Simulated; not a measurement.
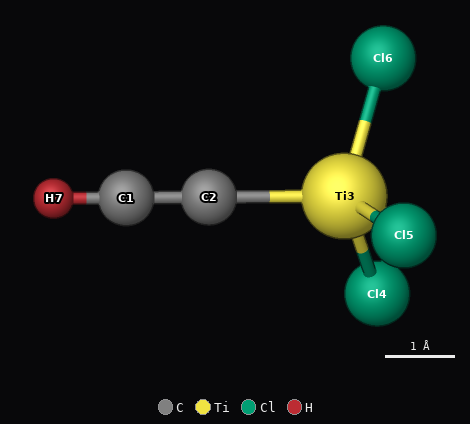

The starting structure (ball-and-stick view, seen on its broad side; atoms are numbered from 1 in the order of the input). Sticks mark near contacts.

Run report: C$_{2}$HCl$_{3}$Ti, molecular dynamics

The run: molecular dynamics of C$_{2}$HCl$_{3}$Ti, SMILES C#[C][Ti]([Cl])([Cl])[Cl]. Method and program: RKS r2SCAN-d4/6-31G*.

The geometry comes from this level: PBE0-D4/def2-TZVP. Figures and captions count atoms from 1; the log counts them from 0 in places.

### Input
```yaml
crystal:
  periodic: [false, false, false]
  atoms:
    - {symbol: C, position_ang: [1.610960, -1.296357, 0.550267]}
    - {symbol: C, position_ang: [0.696421, -0.561821, 0.232914]}
    - {symbol: Ti, position_ang: [-0.801239, 0.640740, -0.287874]}
    - {symbol: Cl, position_ang: [-2.419938, -0.612500, -0.989690]}
    - {symbol: Cl, position_ang: [-0.068237, 1.942015, -1.854002]}
    - {symbol: Cl, position_ang: [-1.371065, 1.761352, 1.473634]}
    - {symbol: H, position_ang: [2.414397, -1.941528, 0.829052]}
basis:
  gaussian: {orbitals: "6-31G*"}
hamiltonian: {xc: {name: r2SCAN}, dispersion: d4}
md: {timestep: 1 fs, n_steps: 20, ensemble: nvt_langevin, temperature: 300, initial_velocities: maxwell_boltzmann, friction: 0.01, seed: 732}
```

Machine: 4 threads of Arm Neoverse V1, 23 GiB of memory available, shared host.

Launched with:
```bash
dft run in.yaml --threads 4 --pin off --events-out ev --progress --plain --max-ram 10444MiB
```

### Output
```
Functional definition: r2SCAN
  name "r2SCAN"
  cite "Furness, Kaplan, Ning, Perdew & Sun, J. Phys. Chem. Lett. 11, 8208 (2020) doi:10.1021/acs.jpclett.0c02405"
  cite "Furness, Kaplan, Ning, Perdew & Sun, J. Phys. Chem. Lett. 11, 9248 (2020) doi:10.1021/acs.jpclett.0c03077"
  parent r2scan
  parameter k0 = 0.174
  parameter k1 = 0.065
  parameter a1 = 4.9479
  exchange = r2scan_x(k0 = k0, k1 = k1, a1 = a1)
  correlation = r2scan_c
1449 factors; their error is unknown
mean field evaluation 1: about -62763.4123 eV, gradient 4.9e1 eV
mean field evaluation 2: about -62441.2335 eV, gradient 3.8e2 eV
mean field evaluation 4: about -62768.1910 eV, gradient 2.8e1 eV
mean field evaluation 8: about -62770.0054 eV, gradient 1.3e-1 eV
mean field evaluation 16: about -62769.9510 eV, gradient 2.1e-3 eV
mean field -62769.95096059 eV, -2306.7531508009 hartree, gradient 2.7e-5 eV, S^2 0.000000; 0 other end points of the search recorded, 0 dependent functions left out
the calculation of the forces begins
reference -62769.95098621 eV, -2306.7531517423 hartree; 43, 43 occupied and 82, 82 virtual orbitals, 1449 factors
md step     0: t =     0.00 fs  T =   257.1 K  F+E_penalty+E_count = -62770.01762464 eV  E_kin = 0.232668 eV  (31 SCF iters)
these checks for a lower state are left out or cut short: starts, cluster_reference, orbital_swaps, neighbouring_geometries, increment
1449 factors; their error is unknown
mean field -62769.94953050 eV, -2306.7530982459 hartree, gradient 1.6e-5 eV, S^2 0.000000; 0 other end points of the search recorded, 0 dependent functions left out
[... from here on the field's lines of each further geometry are left out, up to the last ...]
md step     1: t =     1.00 fs  T =   249.7 K  F+E_penalty+E_count = -62770.01617386 eV  E_kin = 0.225905 eV  (35 SCF iters, 3 dispersion substeps)
md step     2: t =     2.00 fs  T =   248.7 K  F+E_penalty+E_count = -62770.00814730 eV  E_kin = 0.225060 eV  (35 SCF iters, 3 dispersion substeps)
md step     3: t =     3.00 fs  T =   259.6 K  F+E_penalty+E_count = -62770.00311950 eV  E_kin = 0.234919 eV  (35 SCF iters, 3 dispersion substeps)
md step     4: t =     4.00 fs  T =   245.5 K  F+E_penalty+E_count = -62769.99969845 eV  E_kin = 0.222129 eV  (35 SCF iters, 3 dispersion substeps)
md step     5: t =     5.00 fs  T =   217.9 K  F+E_penalty+E_count = -62769.99328309 eV  E_kin = 0.197138 eV  (36 SCF iters, 3 dispersion substeps)
md step     6: t =     6.00 fs  T =   214.7 K  F+E_penalty+E_count = -62769.98087804 eV  E_kin = 0.194262 eV  (36 SCF iters, 3 dispersion substeps)
md step     7: t =     7.00 fs  T =   187.7 K  F+E_penalty+E_count = -62769.96132449 eV  E_kin = 0.169838 eV  (36 SCF iters, 3 dispersion substeps)
md step     8: t =     8.00 fs  T =   160.9 K  F+E_penalty+E_count = -62769.94758521 eV  E_kin = 0.145563 eV  (36 SCF iters, 3 dispersion substeps)
md step     9: t =     9.00 fs  T =   176.5 K  F+E_penalty+E_count = -62769.95496084 eV  E_kin = 0.159703 eV  (36 SCF iters, 3 dispersion substeps)
md step    10: t =    10.00 fs  T =   194.1 K  F+E_penalty+E_count = -62769.96851989 eV  E_kin = 0.175626 eV  (36 SCF iters, 3 dispersion substeps)
md step    11: t =    11.00 fs  T =   193.4 K  F+E_penalty+E_count = -62769.96599319 eV  E_kin = 0.175024 eV  (36 SCF iters, 3 dispersion substeps)
md step    12: t =    12.00 fs  T =   186.1 K  F+E_penalty+E_count = -62769.94276043 eV  E_kin = 0.168414 eV  (36 SCF iters, 3 dispersion substeps)
md step    13: t =    13.00 fs  T =   167.2 K  F+E_penalty+E_count = -62769.92406295 eV  E_kin = 0.151305 eV  (36 SCF iters, 3 dispersion substeps)
md step    14: t =    14.00 fs  T =   181.4 K  F+E_penalty+E_count = -62769.92735966 eV  E_kin = 0.164163 eV  (36 SCF iters, 3 dispersion substeps)
md step    15: t =    15.00 fs  T =   184.6 K  F+E_penalty+E_count = -62769.94021279 eV  E_kin = 0.167065 eV  (36 SCF iters, 3 dispersion substeps)
md step    16: t =    16.00 fs  T =   184.8 K  F+E_penalty+E_count = -62769.93880906 eV  E_kin = 0.167240 eV  (36 SCF iters, 3 dispersion substeps)
md step    17: t =    17.00 fs  T =   201.9 K  F+E_penalty+E_count = -62769.92447167 eV  E_kin = 0.182679 eV  (33 SCF iters, 3 dispersion substeps)
md step    18: t =    18.00 fs  T =   203.7 K  F+E_penalty+E_count = -62769.93594283 eV  E_kin = 0.184308 eV  (36 SCF iters, 3 dispersion substeps)
md step    19: t =    19.00 fs  T =   238.4 K  F+E_penalty+E_count = -62769.96579830 eV  E_kin = 0.215713 eV  (36 SCF iters, 3 dispersion substeps)
the calculation of the forces begins
reference -62769.90380128 eV, -2306.7514177280 hartree; 43, 43 occupied and 82, 82 virtual orbitals, 1449 factors
1449 factors; their error is unknown
mean field evaluation 192: about -62769.9569 eV, gradient 2.5e-1 eV
mean field -62769.90377564 eV, -2306.7514167860 hartree, gradient 1.7e-5 eV, S^2 0.000000; 1 other end points of the search recorded, 0 dependent functions left out
the calculation of the forces begins
reference -62769.90380128 eV, -2306.7514177280 hartree; 43, 43 occupied and 82, 82 virtual orbitals, 1449 factors
md step    20: t =    20.00 fs  T =   227.6 K  F+E_penalty+E_count = -62769.97033424 eV  E_kin = 0.205924 eV  (34 SCF iters, 3 dispersion substeps)
```

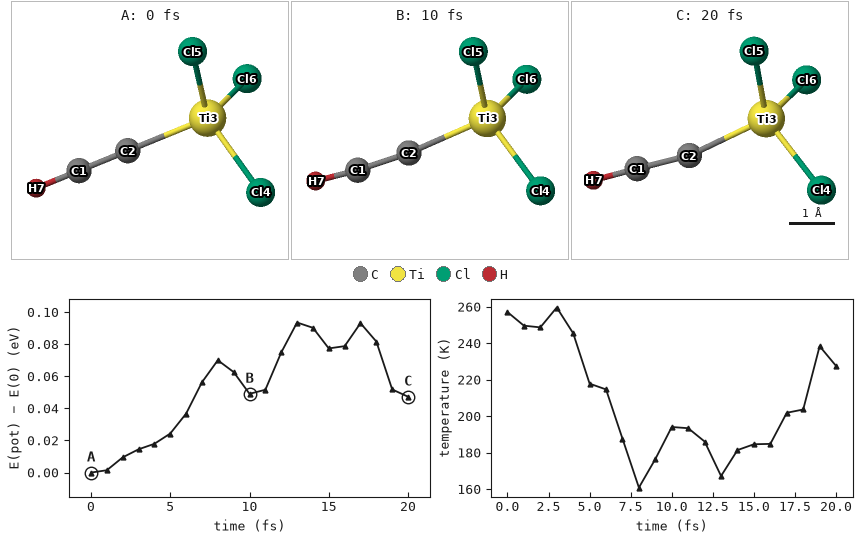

Frames of the molecular dynamics (ball-and-stick, seen at a tilt) above the curves, on which the letters mark them. The trajectory kept here has 21 frames over 20 fs. The temperature starts at 257 K, ranges from 161 to 260 K and averages 197 K over the second half. The potential energy ends 0.047 eV above its first value. After an unweighted best fit of the last frame on the first, the root-mean-square displacement is 0.09 Å, and C2 has moved furthest (0.15 Å).

```
Total energy: -62769.97035987 eV, -2306.7538637112 hartree
Atom 0 at     1.618073    -1.334861     0.585793 Å, force    -0.723663     0.395289     0.089237 eV/Å
Atom 1 at     0.602574    -0.693005     0.264905 Å, force     1.071350    -0.396800     0.073550 eV/Å
Atom 2 at    -0.770774     0.624658    -0.308717 Å, force     0.352716     0.095499     0.616616 eV/Å
Atom 3 at    -2.441922    -0.501874    -0.998822 Å, force    -0.615474    -0.426901    -0.300097 eV/Å
Atom 4 at    -0.050837     1.967177    -1.844581 Å, force     0.189291     0.141930    -0.229998 eV/Å
Atom 5 at    -1.342117     1.729368     1.477941 Å, force     0.014314     0.036437     0.022794 eV/Å
Atom 6 at     2.464666    -1.886303     0.973988 Å, force    -0.288533     0.154545    -0.272102 eV/Å
Dipole moment:     0.377475    -0.292330     0.107641 e Å
```

### Trajectory as extended XYZ (Å, eV, eV/Å), 21 frames, from step=0 to step=20
```
7
Properties=species:S:1:pos:R:3:forces:R:3 step=0 time_fs=0.0 energy=-62770.01763 temperature=257.1
C     1.6110   -1.2964    0.5503    0.9991  -0.8021   0.3468
C     0.6964   -0.5618    0.2329   -1.2136   0.9745  -0.4214
Ti   -0.8012    0.6407   -0.2879    0.2794  -0.2239   0.0971
Cl   -2.4199   -0.6125   -0.9897   -0.1711  -0.1219  -0.0736
Cl   -0.0682    1.9420   -1.8540    0.0677   0.1374  -0.1615
Cl   -1.3711    1.7614    1.4736   -0.0645   0.1189   0.1768
H     2.4144   -1.9415    0.8291    0.1031  -0.0829   0.0359
7
Properties=species:S:1:pos:R:3:forces:R:3 step=1 time_fs=1.0 energy=-62770.01617 temperature=249.7
C     1.6118   -1.3003    0.5496    1.3005  -0.9786   0.5156
C     0.6904   -0.5678    0.2361   -1.0006   0.7904  -0.3798
Ti   -0.8018    0.6398   -0.2897    0.3354  -0.1832   0.1498
Cl   -2.4199   -0.6062   -0.9906   -0.2341  -0.1688  -0.1025
Cl   -0.0673    1.9431   -1.8535    0.0726   0.1384  -0.1663
Cl   -1.3698    1.7586    1.4747   -0.0637   0.1147   0.1663
H     2.4362   -1.9364    0.8542   -0.4102   0.2871  -0.1831
7
Properties=species:S:1:pos:R:3:forces:R:3 step=2 time_fs=2.0 energy=-62770.00815 temperature=248.7
C     1.6130   -1.3046    0.5494    1.2937  -0.9090   0.5863
C     0.6838   -0.5732    0.2384   -0.6463   0.5024  -0.2890
Ti   -0.8023    0.6389   -0.2919    0.3879  -0.1220   0.1997
Cl   -2.4197   -0.5994   -0.9913   -0.3048  -0.2216  -0.1348
Cl   -0.0663    1.9444   -1.8536    0.0762   0.1369  -0.1684
Cl   -1.3682    1.7560    1.4755   -0.0622   0.1092   0.1545
H     2.4525   -1.9306    0.8771   -0.7444   0.5041  -0.3483
7
Properties=species:S:1:pos:R:3:forces:R:3 step=3 time_fs=3.0 energy=-62770.00312 temperature=259.6
C     1.6148   -1.3091    0.5495    0.8816  -0.5390   0.5162
C     0.6757   -0.5783    0.2399   -0.1275   0.0967  -0.1444
Ti   -0.8028    0.6383   -0.2940    0.4297  -0.0484   0.2435
Cl   -2.4193   -0.5922   -0.9921   -0.3806  -0.2774  -0.1689
Cl   -0.0657    1.9457   -1.8541    0.0805   0.1359  -0.1709
Cl   -1.3667    1.7538    1.4763   -0.0609   0.1050   0.1449
H     2.4609   -1.9206    0.8969   -0.8228   0.5271  -0.4204
7
Properties=species:S:1:pos:R:3:forces:R:3 step=4 time_fs=4.0 energy=-62769.99970 temperature=245.5
C     1.6170   -1.3139    0.5498    0.1703   0.0396   0.3340
C     0.6669   -0.5832    0.2411    0.4822  -0.3689   0.0278
Ti   -0.8034    0.6382   -0.2957    0.4609   0.0210   0.2752
Cl   -2.4192   -0.5850   -0.9927   -0.4517  -0.3283  -0.2003
Cl   -0.0653    1.9471   -1.8546    0.0854   0.1359  -0.1736
Cl   -1.3649    1.7520    1.4772   -0.0609   0.1040   0.1409
H     2.4627   -1.9065    0.9151   -0.6862   0.3967  -0.4042
7
Properties=species:S:1:pos:R:3:forces:R:3 step=5 time_fs=5.0 energy=-62769.99328 temperature=217.9
C     1.6193   -1.3186    0.5503   -0.6623   0.6764   0.0828
C     0.6594   -0.5878    0.2419    1.0366  -0.7828   0.1827
Ti   -0.8034    0.6384   -0.2969    0.4822   0.0743   0.3024
Cl   -2.4193   -0.5778   -0.9935   -0.5108  -0.3700  -0.2261
Cl   -0.0647    1.9483   -1.8545    0.0922   0.1396  -0.1798
Cl   -1.3628    1.7505    1.4783   -0.0610   0.1042   0.1394
H     2.4587   -1.8910    0.9294   -0.3769   0.1583  -0.3014
7
Properties=species:S:1:pos:R:3:forces:R:3 step=6 time_fs=6.0 energy=-62769.98088 temperature=214.7
C     1.6214   -1.3227    0.5511   -1.4975   1.2852  -0.2058
C     0.6536   -0.5928    0.2426    1.4337  -1.0709   0.2877
Ti   -0.8025    0.6389   -0.2979    0.4992   0.1020   0.3343
Cl   -2.4194   -0.5704   -0.9945   -0.5587  -0.4033  -0.2475
Cl   -0.0641    1.9496   -1.8538    0.1029   0.1498  -0.1933
Cl   -1.3609    1.7491    1.4791   -0.0604   0.1054   0.1396
H     2.4513   -1.8735    0.9401    0.0807  -0.1682  -0.1151
7
Properties=species:S:1:pos:R:3:forces:R:3 step=7 time_fs=7.0 energy=-62769.96132 temperature=187.7
C     1.6226   -1.3258    0.5519   -2.2265   1.7873  -0.4844
C     0.6490   -0.5983    0.2437    1.6441  -1.2132   0.3301
Ti   -0.8012    0.6394   -0.2992    0.5157   0.1171   0.3744
Cl   -2.4194   -0.5633   -0.9953   -0.5989  -0.4312  -0.2662
Cl   -0.0636    1.9509   -1.8535    0.1146   0.1608  -0.2081
Cl   -1.3593    1.7479    1.4796   -0.0573   0.1037   0.1347
H     2.4419   -1.8552    0.9496    0.6084  -0.5245   0.1194
7
Properties=species:S:1:pos:R:3:forces:R:3 step=8 time_fs=8.0 energy=-62769.94759 temperature=160.9
C     1.6223   -1.3274    0.5522   -2.4931   1.9499  -0.5900
C     0.6458   -0.6043    0.2450    1.6146  -1.1745   0.2955
Ti   -0.7995    0.6393   -0.3002    0.5377   0.1332   0.4177
Cl   -2.4192   -0.5566   -0.9964   -0.6358  -0.4570  -0.2832
Cl   -0.0633    1.9523   -1.8530    0.1242   0.1676  -0.2180
Cl   -1.3579    1.7468    1.4803   -0.0521   0.0968   0.1230
H     2.4358   -1.8410    0.9607    0.9045  -0.7161   0.2550
7
Properties=species:S:1:pos:R:3:forces:R:3 step=9 time_fs=9.0 energy=-62769.95496 temperature=176.5
C     1.6203   -1.3274    0.5522   -2.0125   1.6043  -0.3738
C     0.6440   -0.6110    0.2466    1.3129  -0.9325   0.1762
Ti   -0.7978    0.6385   -0.3008    0.5758   0.1511   0.4540
Cl   -2.4191   -0.5503   -0.9978   -0.6705  -0.4814  -0.2990
Cl   -0.0625    1.9540   -1.8521    0.1280   0.1645  -0.2166
Cl   -1.3567    1.7455    1.4811   -0.0465   0.0878   0.1098
H     2.4368   -1.8355    0.9758    0.7128  -0.5938   0.1495
7
Properties=species:S:1:pos:R:3:forces:R:3 step=10 time_fs=10.0 energy=-62769.96852 temperature=194.1
C     1.6166   -1.3268    0.5519   -0.9600   0.8752   0.0920
C     0.6435   -0.6190    0.2488    0.7253  -0.4808  -0.0336
Ti   -0.7958    0.6372   -0.3017    0.6241   0.1608   0.4929
Cl   -2.4193   -0.5445   -0.9992   -0.6958  -0.4987  -0.3114
Cl   -0.0612    1.9564   -1.8511    0.1273   0.1530  -0.2070
Cl   -1.3555    1.7444    1.4815   -0.0388   0.0739   0.0895
H     2.4419   -1.8371    0.9927    0.2178  -0.2834  -0.1224
7
Properties=species:S:1:pos:R:3:forces:R:3 step=11 time_fs=11.0 energy=-62769.96599 temperature=193.4
C     1.6117   -1.3254    0.5519    0.3993  -0.0578   0.6777
C     0.6441   -0.6275    0.2518   -0.1024   0.1398  -0.3180
Ti   -0.7938    0.6359   -0.3028    0.6774   0.1595   0.5422
Cl   -2.4200   -0.5393   -1.0004   -0.7128  -0.5101  -0.3209
Cl   -0.0597    1.9592   -1.8501    0.1251   0.1386  -0.1953
Cl   -1.3547    1.7435    1.4819   -0.0286   0.0553   0.0612
H     2.4497   -1.8416    1.0085   -0.3580   0.0747  -0.4469
7
Properties=species:S:1:pos:R:3:forces:R:3 step=12 time_fs=12.0 energy=-62769.94276 temperature=186.1
C     1.6070   -1.3237    0.5523    1.6532  -0.9250   1.2015
C     0.6444   -0.6360    0.2554   -0.9627   0.7768  -0.6113
Ti   -0.7917    0.6342   -0.3040    0.7229   0.1609   0.5926
Cl   -2.4212   -0.5342   -1.0011   -0.7269  -0.5201  -0.3298
Cl   -0.0583    1.9619   -1.8491    0.1230   0.1234  -0.1832
Cl   -1.3543    1.7423    1.4822   -0.0175   0.0362   0.0313
H     2.4553   -1.8461    1.0212   -0.7921   0.3478  -0.7011
7
Properties=species:S:1:pos:R:3:forces:R:3 step=13 time_fs=13.0 energy=-62769.92406 temperature=167.2
C     1.6041   -1.3226    0.5542    2.3545  -1.4285   1.4648
C     0.6434   -0.6449    0.2585   -1.6000   1.2478  -0.8300
Ti   -0.7896    0.6327   -0.3053    0.7514   0.1510   0.6424
Cl   -2.4229   -0.5292   -1.0015   -0.7368  -0.5261  -0.3369
Cl   -0.0572    1.9639   -1.8481    0.1258   0.1167  -0.1807
Cl   -1.3536    1.7407    1.4823   -0.0077   0.0214   0.0072
H     2.4535   -1.8477    1.0271   -0.8872   0.4176  -0.7666
7
Properties=species:S:1:pos:R:3:forces:R:3 step=14 time_fs=14.0 energy=-62769.92736 temperature=181.4
C     1.6036   -1.3227    0.5576    2.3158  -1.4440   1.3922
C     0.6409   -0.6536    0.2616   -1.8679   1.4528  -0.9285
Ti   -0.7876    0.6314   -0.3064    0.7634   0.1324   0.6924
Cl   -2.4248   -0.5242   -1.0016   -0.7447  -0.5299  -0.3429
Cl   -0.0560    1.9648   -1.8468    0.1341   0.1201  -0.1890
Cl   -1.3524    1.7391    1.4826   -0.0001   0.0113  -0.0112
H     2.4432   -1.8465    1.0242   -0.6007   0.2572  -0.6130
7
Properties=species:S:1:pos:R:3:forces:R:3 step=15 time_fs=15.0 energy=-62769.94021 temperature=184.6
C     1.6053   -1.3240    0.5618    1.5332  -0.9657   0.9916
C     0.6368   -0.6616    0.2642   -1.7321   1.3752  -0.8942
Ti   -0.7855    0.6303   -0.3072    0.7542   0.1195   0.7224
Cl   -2.4267   -0.5194   -1.0014   -0.7499  -0.5312  -0.3471
Cl   -0.0549    1.9653   -1.8459    0.1435   0.1249  -0.1981
Cl   -1.3509    1.7376    1.4824    0.0046   0.0080  -0.0185
H     2.4270   -1.8426    1.0135    0.0464  -0.1309  -0.2560
7
Properties=species:S:1:pos:R:3:forces:R:3 step=16 time_fs=16.0 energy=-62769.93881 temperature=184.8
C     1.6089   -1.3265    0.5666    0.1622  -0.0887   0.3510
C     0.6310   -0.6687    0.2661   -1.2059   1.0329  -0.7274
Ti   -0.7830    0.6297   -0.3077    0.7102   0.1014   0.7311
Cl   -2.4289   -0.5154   -1.0008   -0.7384  -0.5200  -0.3441
Cl   -0.0540    1.9656   -1.8455    0.1540   0.1316  -0.2084
Cl   -1.3493    1.7363    1.4820    0.0075   0.0100  -0.0182
H     2.4130   -1.8372    0.9970    0.9103  -0.6671   0.2160
7
Properties=species:S:1:pos:R:3:forces:R:3 step=17 time_fs=17.0 energy=-62769.92447 temperature=201.9
C     1.6132   -1.3298    0.5718   -1.2324   0.8069  -0.2458
C     0.6240   -0.6746    0.2672   -0.4397   0.5327  -0.4751
Ti   -0.7802    0.6289   -0.3081    0.6310   0.0926   0.7216
Cl   -2.4318   -0.5118   -1.0002   -0.7131  -0.4998  -0.3353
Cl   -0.0530    1.9659   -1.8452    0.1649   0.1381  -0.2183
Cl   -1.3474    1.7348    1.4816    0.0102   0.0137  -0.0148
H     2.4081   -1.8357    0.9818    1.5792  -1.0842   0.5677
7
Properties=species:S:1:pos:R:3:forces:R:3 step=18 time_fs=18.0 energy=-62769.93594 temperature=203.7
C     1.6160   -1.3324    0.5771   -1.7624   1.1362  -0.4186
C     0.6165   -0.6799    0.2671    0.2605   0.0836  -0.2339
Ti   -0.7771    0.6277   -0.3086    0.5393   0.1035   0.6963
Cl   -2.4349   -0.5081   -0.9995   -0.6894  -0.4816  -0.3275
Cl   -0.0522    1.9664   -1.8450    0.1745   0.1418  -0.2254
Cl   -1.3456    1.7331    1.4805    0.0121   0.0200  -0.0055
H     2.4169   -1.8452    0.9741    1.4653  -1.0035   0.5146
7
Properties=species:S:1:pos:R:3:forces:R:3 step=19 time_fs=19.0 energy=-62769.96580 temperature=238.4
C     1.6174   -1.3339    0.5817   -1.3789   0.8591  -0.2021
C     0.6092   -0.6861    0.2661    0.7439  -0.2104  -0.0561
Ti   -0.7740    0.6262   -0.3088    0.4494   0.1073   0.6603
Cl   -2.4382   -0.5048   -0.9990   -0.6596  -0.4591  -0.3168
Cl   -0.0516    1.9668   -1.8449    0.1823   0.1426  -0.2287
Cl   -1.3438    1.7312    1.4792    0.0131   0.0281   0.0079
H     2.4381   -1.8648    0.9731    0.6498  -0.4676   0.1354
7
Properties=species:S:1:pos:R:3:forces:R:3 step=20 time_fs=20.0 energy=-62769.97033 temperature=227.6
C     1.6181   -1.3349    0.5858   -0.7237   0.3953   0.0892
C     0.6026   -0.6930    0.2649    1.0714  -0.3968   0.0736
Ti   -0.7708    0.6247   -0.3087    0.3527   0.0955   0.6166
Cl   -2.4419   -0.5019   -0.9988   -0.6155  -0.4269  -0.3001
Cl   -0.0508    1.9672   -1.8446    0.1893   0.1419  -0.2300
Cl   -1.3421    1.7294    1.4779    0.0143   0.0364   0.0228
H     2.4647   -1.8863    0.9740   -0.2885   0.1545  -0.2721
```

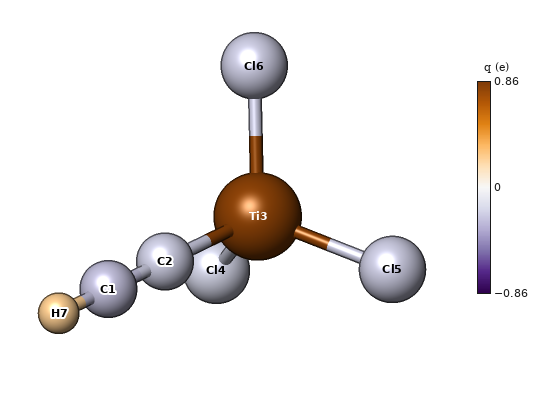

Mulliken charges, as the colour of each atom (ball-and-stick view, seen at a tilt; atoms are numbered from 1 in the order of the input). By element: C −0.26 to −0.21, Ti +0.82, Cl −0.21 to −0.18 and H +0.25 e.

### Summary

- outcome: finished
- mean temperature over the second half: 197 K
- trajectory: 20 steps, 20 fs
- ensemble: nvt_langevin
- temperature in the input: 300 K
- time step: 1 fs
- potential energy (last step): −62769.9704 eV
- mean-field energy (last step): −62769.9038 eV
- dispersion energy (last step): −0.0666 eV
- SCF solution under orbital rotations (last step): stable
- largest force (length of the vector) (last step): 1.145 eV/Å
- dipole moment (last step): 2.35 D
- wall time: 1.7 min (CPU time 6.7 min)
- peak memory: 0.26 GiB

### Remarks

So short a trajectory is not equilibrated. The logged temperature at the start can lie below the typed one, since it is counted over all degrees of freedom. The mean temperature stays far from the 300 K of the thermostat over the second half: the run isn't equilibrated.
